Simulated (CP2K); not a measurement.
**C2H4F2 (1,1-difluoroethane) at PM3**

What is the vertical ionisation energy of C2H4F2 (1,1-difluoroethane) at PM3? 

The results are computed with CP2K 2026.2.

1 further run of the same task is left out (set aside as unsound or not needed).

**The experiment to reproduce.**

From NIST CCCBDB, for the gas: dipole moment 2.27 D.

The runs below are set against these values where they give the same quantity.

**1. The structure to begin with**

C2H4F2: 8 atoms, total charge 0, spin state singlet. As SMILES, `CC(F)F`. The shape is that of a PBE0-D4/def2-TZVP optimisation.

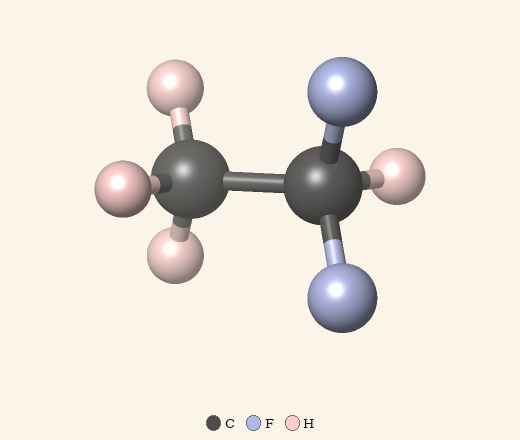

Viewed from a chosen angle; carbon dark grey, fluorine light blue, hydrogen pink.

**2. The energy at PM3**

molecule.inp reads:

```
&GLOBAL
   PROJECT_NAME molecule
   RUN_TYPE ENERGY
   PRINT_LEVEL MEDIUM
&END GLOBAL
&FORCE_EVAL
   METHOD QS
   &DFT
      CHARGE 0
      MULTIPLICITY 1
      &QS
         METHOD PM3
         EPS_DEFAULT 1.0E-10
         &SE
            &COULOMB
               CUTOFF [angstrom] 50
               RC_RANGE [angstrom] 0
            &END COULOMB
            &EXCHANGE
               CUTOFF [angstrom] 50
               RC_RANGE [angstrom] 0
            &END EXCHANGE
         &END SE
      &END QS
      &POISSON
         PERIODIC NONE
         POISSON_SOLVER ANALYTIC
      &END POISSON
      &SCF
         SCF_GUESS ATOMIC
         EPS_SCF 1.0E-06
         MAX_SCF 150
         ADDED_MOS 4
         &DIAGONALIZATION
            ALGORITHM STANDARD
         &END DIAGONALIZATION
         &MIXING
            METHOD DIRECT_P_MIXING
            ALPHA 0.4
         &END MIXING
      &END SCF
      &PRINT
         &MOMENTS
            PERIODIC F
            REFERENCE COM
            MAX_MOMENT 1
         &END MOMENTS
         &MO ON
            ENERGIES T
            OCCUPATION_NUMBERS T
            NDIGITS 6
            &EACH
               QS_SCF 0
            &END EACH
            ADD_LAST NUMERIC
         &END MO
         &HIRSHFELD OFF
         &END HIRSHFELD
      &END PRINT
   &END DFT
   &SUBSYS
      &CELL
         ABC [angstrom] 10 10.4 10.3
         PERIODIC NONE
      &END CELL
      &COORD
         UNIT bohr
         C      0.0062361     1.4694510     0.0440306
         C     -0.0982658    -1.3572013    -0.0154958
         F      1.7489415    -2.3496855     1.4722856
         F      0.3178519    -2.2149480    -2.4035427
         H      1.8545772     2.1011865    -0.6149169
         H     -0.2970649     2.1406818     1.9687167
         H     -1.4569788     2.2499079    -1.1791891
         H     -1.9012535    -2.1474848     0.6226648
      &END COORD
      &TOPOLOGY
         &CENTER_COORDINATES
         &END CENTER_COORDINATES
      &END TOPOLOGY
   &END SUBSYS
&END FORCE_EVAL
```

The run is started by

```bash
OMP_NUM_THREADS=1 cp2k.psmp molecule.inp > molecule.out
```

Output:

```text
CP2K| version string:                                       CP2K version 2026.2
[...]
 GLOBAL| Method name                                                        CP2K
[...]
 GLOBAL| Run type                                                         ENERGY
[...]
                             - Atoms:                                          8
[...]
                             - Spherical basis functions:                     20
[...]
 Number of electrons:                                                         26
[...]
     1 P_Mix/Diag. 0.40E+00    0.0     0.78618687       -38.4185816740 -3.84E+01
[...]
    16 DIIS/Diag.  0.13E-06    0.0     0.00000013       -43.3661245964 -4.10E-12
  *** SCF run converged in    16 steps ***
  Core-core repulsion energy [eV]:                           1715.15952203880147
  Core Hamiltonian energy [eV]:                             -1979.57487622768690
  Two-electron integral energy [eV]:                        -1831.27381715023125
  Electronic energy [eV]:                                   -2895.21178480280241
  Total energy [eV]:                                        -1180.05226276400094
  Atomic reference energy [eV]:                              1175.28415962132840
  Heat of formation [kcal/mol]:                              -109.95507930074926
[...]
 SE_DIPOLE| Moment [Debye]          1.34158338      -1.35633767      -0.54288075
 SE_DIPOLE| Derivative [a.u.]       0.00000000       0.00000000       0.00000000
 ENERGY| Total FORCE_EVAL ( QS ) energy [hartree]            -43.366124596404156
[...]
```

Wall time 0.26 s (1 thread of Arm Neoverse V1, shared host).

**3. The doublet cation, same level**

mol.inp reads:

```
&GLOBAL
   PROJECT mol
   RUN_TYPE ENERGY
   PRINT_LEVEL MEDIUM
&END GLOBAL

&FORCE_EVAL
   METHOD QS
   &DFT
      CHARGE 1
      MULTIPLICITY 2
      SPIN_POLARIZED T
      &QS
         METHOD PM3
         EPS_DEFAULT 1.0E-10
         &SE
            &COULOMB
               CUTOFF [angstrom] 50
               RC_RANGE [angstrom] 0
            &END COULOMB
            &EXCHANGE
               CUTOFF [angstrom] 50
               RC_RANGE [angstrom] 0
            &END EXCHANGE
         &END SE
      &END QS
      &POISSON
         PERIODIC NONE
         POISSON_SOLVER ANALYTIC
      &END POISSON
      # self-consistent field
      &SCF
         SCF_GUESS ATOMIC
         EPS_SCF 1.0E-06
         MAX_SCF 150
         ADDED_MOS 4
         &DIAGONALIZATION
            ALGORITHM STANDARD
         &END DIAGONALIZATION
         &MIXING
            METHOD DIRECT_P_MIXING
            ALPHA 0.4
         &END MIXING
      &END SCF
      &PRINT
         &MOMENTS
            PERIODIC F
            REFERENCE COM
            MAX_MOMENT 1
         &END MOMENTS
         &MO ON
            ENERGIES T
            OCCUPATION_NUMBERS T
            NDIGITS 6
            &EACH
               QS_SCF 0
            &END EACH
            ADD_LAST NUMERIC
         &END MO
         &HIRSHFELD OFF
         &END HIRSHFELD
      &END PRINT
   &END DFT
   # structure
   &SUBSYS
      &CELL
         ABC 10 10.4 10.3
         PERIODIC NONE
      &END CELL
      &COORD
         UNIT bohr
         C      0.0062361     1.4694510     0.0440306
         C     -0.0982658    -1.3572013    -0.0154958
         F      1.7489415    -2.3496855     1.4722856
         F      0.3178519    -2.2149480    -2.4035427
         H      1.8545772     2.1011865    -0.6149169
         H     -0.2970649     2.1406818     1.9687167
         H     -1.4569788     2.2499079    -1.1791891
         H     -1.9012535    -2.1474848     0.6226648
      &END COORD
      &TOPOLOGY
         &CENTER_COORDINATES
         &END CENTER_COORDINATES
      &END TOPOLOGY
   &END SUBSYS
&END FORCE_EVAL
```

The run is started by

```bash
OMP_NUM_THREADS=1 cp2k.psmp -i mol.inp -o mol.out
```

Output:

```text
CP2K| version string:                                       CP2K version 2026.2
[...]
 GLOBAL| Method name                                                        CP2K
[...]
 GLOBAL| Run type                                                         ENERGY
[...]
                             - Atoms:                                          8
[...]
                             - Spherical basis functions:                     20
[...]
 Number of electrons:                                                         13
[...]
     1 P_Mix/Diag. 0.40E+00    0.0     0.38570890       -37.8839337794 -3.79E+01
[...]
    25 DIIS/Diag.  0.10E-06    0.0     0.00000029       -42.8971847359 -3.11E-12
  *** SCF run converged in    25 steps ***
  Core-core repulsion energy [eV]:                           1715.15952203880147
  Core Hamiltonian energy [eV]:                             -1933.11519579884316
  Two-electron integral energy [eV]:                        -1898.67217290675171
  Electronic energy [eV]:                                   -2882.45128225221924
  Total energy [eV]:                                        -1167.29176021341755
  Atomic reference energy [eV]:                              1175.28415962132840
  Heat of formation [kcal/mol]:                               184.30912344054821
[...]
 SE_DIPOLE| Moment [Debye]          2.78909249      -2.30019394      -1.11052858
 SE_DIPOLE| Derivative [a.u.]       0.00000000       0.00000000       0.00000000
 ENERGY| Total FORCE_EVAL ( QS ) energy [hartree]            -42.897184735871889
[...]
```

It took 0.3 s on 1 thread of Arm Neoverse V1, shared host.

**4. Summary of results**

At PM3:

```
                                          quantity            value
                      singlet C2H4F2: total energy     -43.36612 Eh
                     singlet C2H4F2: dipole moment           1.98 D
                       singlet C2H4F2: HOMO energy        -12.90 eV
                       singlet C2H4F2: LUMO energy          2.03 eV
                     singlet C2H4F2: HOMO–LUMO gap         14.93 eV
                 singlet C2H4F2: heat of formation  -110.0 kcal/mol
                      doublet cation: total energy     -42.89718 Eh
doublet cation: HOMO energy (highest over α and β)        -20.27 eV
 doublet cation: LUMO energy (lowest over α and β)        -12.61 eV
                 doublet cation: heat of formation   184.3 kcal/mol
vertical ionisation energy (to the doublet cation)        12.761 eV
```

What this shows: The vertical ionisation energy comes to 12.76 eV (1231 kJ/mol). Experiment gives 2.27 D for the dipole moment (NIST CCCBDB), so the computed value is 0.29 D (13 %) too low.
